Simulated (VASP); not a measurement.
# Hf₂SnC: electron bands, by element

Hf₂SnC (space group P6₃/mmc, No. 194), a = 3.413 Å and c = 14.791 Å. A PBEsol calculation by VASP (10 × 10 × 2 k-points). The size of the dots shows how much of each state lies on each element, as shares of the weight projected on atoms.

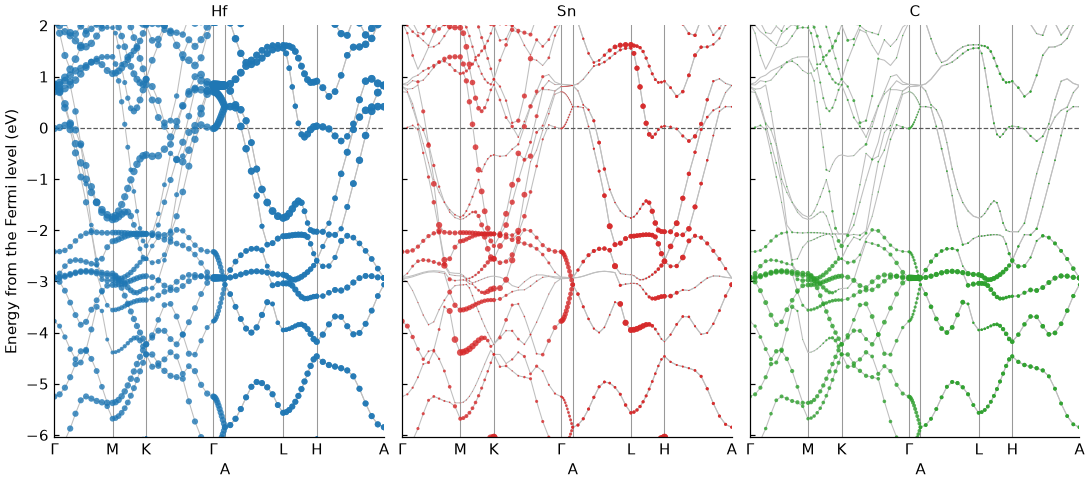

Within 0.3 eV of the Fermi level the states on these lines have 81 % of their weight on Hf, 14 % on Sn and 5 % on C. Spin–orbit coupling is left out; with Hf and Sn in the crystal it would split and shift some of these bands, gaps included. The structure is taken as given: this run doesn't tell whether it is the form that the compound takes at room conditions.

Cost of the run (VASP, SCF and bands, PBEsol, Hf2SnC, 8 atoms, k-mesh 10×10×2, cutoff 520 eV): 2.1 min of wall time on 8 MPI ranks of Intel Xeon 6975P-C (Granite Rapids), shared host.
